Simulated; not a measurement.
# CH3Br (triplet): inputs that go wrong at distance Br1–H2 along a hydrogen transfer = 1.321 Å

2 inputs are run for CH3Br (triplet) as typed; the log has to tell whether the result can be used and what must change.

Method: the settings change from run to run; program: unnamed code, Gaussian basis.

## 1. The geometry

The geometry derives from fragments relaxed apart (PBE0/def2-TZVP) and kept rigid, so it is no stationary point. A hydrogen atom is moved between rigid fragments. No spin-orbit coupling is included. The filled d shell of Br counts as core when cores are frozen.

5 atoms, charge 0, spin multiplicity 3.

Atoms are counted from 1 here; the program's logs count them from 0.

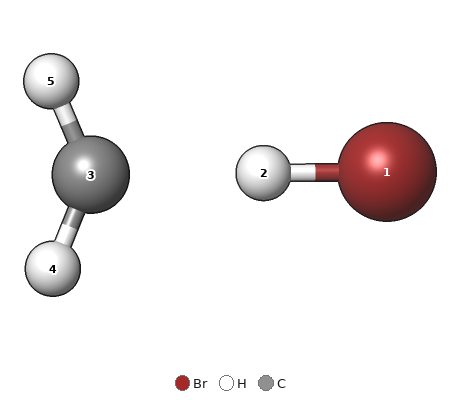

The structure; bromine red, hydrogen white, carbon grey; atoms are numbered from 1 in the order of the file.

## 2. Input 1

File in.yaml:

```yaml
crystal:
  periodic: [false, false, false]
  atoms:
    - {symbol: Br, position_ang: [-0.491173, 0.000000, 0.000000]}
    - {symbol: H, position_ang: [0.829827, 0.000000, 0.000000]}
    - {symbol: C, position_ang: [2.678827, 0.000000, 0.000000]}
    - {symbol: H, position_ang: [3.093295, 0.000000, 0.996161]}
    - {symbol: H, position_ang: [3.093295, 0.000000, -0.996161]}
basis:
  gaussian: {orbitals: def2-SVPD, point_charges: [{charge: 0.50, position_ang: [7.996, -0.570, 0.162]}]}
magnetization: {spin_polarized: false, initial_magnetization: 2}
correlation: {active_space: {ras: {orbitals: [6, 2, 62], electrons: 14, max_holes: 2, max_particles: 2}, fixed_orbitals: true}}
output: {forces: true}
```

Run with:

```console
dft run in.yaml --threads 1 --pin off --events-out ev --progress --plain --max-ram 2393MiB
```

Standard output:

```text
Functional definition: HF
  name "HF"
  cite "Fock, Z. Phys. 61, 126 (1930) doi:10.1007/BF01340294"
  parent pbe
  exchange = exact_x
  correlation = 0
834 factors; integrals over basis functions are off by at most 1.3e-3 eV
mean field evaluation 1: about -71063.0770 eV, gradient 1.3e1 eV
mean field evaluation 2: about -71063.0817 eV, gradient 1.3e1 eV
mean field evaluation 4: about -71064.2215 eV, gradient 1.6e0 eV
mean field evaluation 8: about -71064.2435 eV, gradient 1.4e-1 eV
mean field -71064.24365311 eV, -2611.5627851774 hartree, gradient 3.1e-6 eV, S^2 2.000000; 0 other end points of the search recorded, 0 dependent functions left out
reference -71064.24365311 eV, -2611.5627851774 hartree; 23, 21 occupied and 62, 64 virtual orbitals, 834 factors
Error: with vectors over 1190092 determinants and the model space of their search the run needs 2.61 GiB of the host's memory, and 2.33 GiB are given
refused for memory
```

It took 0.66 s on 1 thread of AMD EPYC 9R45, shared host.

**Diagnosis.** The program refused it for memory. The method needs more than --max-ram allows. Cure: a smaller space or basis, or more memory.

## 3. Input 2

File in.yaml:

```yaml
crystal:
  periodic: [false, false, false]
  atoms:
    - {symbol: Br, position_ang: [-0.491173, 0.000000, 0.000000]}
    - {symbol: H, position_ang: [0.829827, 0.000000, 0.000000]}
    - {symbol: C, position_ang: [2.678827, 0.000000, 0.000000]}
    - {symbol: H, position_ang: [3.093295, 0.000000, 0.996161]}
    - {symbol: H, position_ang: [3.093295, 0.000000, -0.996161]}
basis:
  gaussian: {orbitals: cc-pVDZ}
correlation: {method: fic_mrcisd_q, electrons: outside_noble_gas, active_space: {window: {electrons: 4, orbitals: 4}}}
accuracy: high
scf: {lower_state_search: off}
magnetization: {spin_polarized: true, initial_magnetization: 2}
```

Launched as before.

Standard output:

```text
Error: invalid value for `correlation.active_space`: it starts from restricted Hartree–Fock orbitals; set hamiltonian.xc: hf without magnetization.spin_polarized
```

It took 0.03 s on 1 thread of AMD EPYC 9R45, shared host.

Diagnosis: The run was refused. An active space is asked on unrestricted orbitals. Fix: drop spin_polarized: true.

## 4. How the runs ended

```tsv
input	level	ended	cause	time
1	CISD/def2-SVPD	out of memory	the method needs more than --max-ram allows	0.66 s
2	MRCISD+Q(4,4)/cc-pVDZ	refused	an active space is asked on unrestricted orbitals	0.03 s
```

1 out of memory, 1 refused.
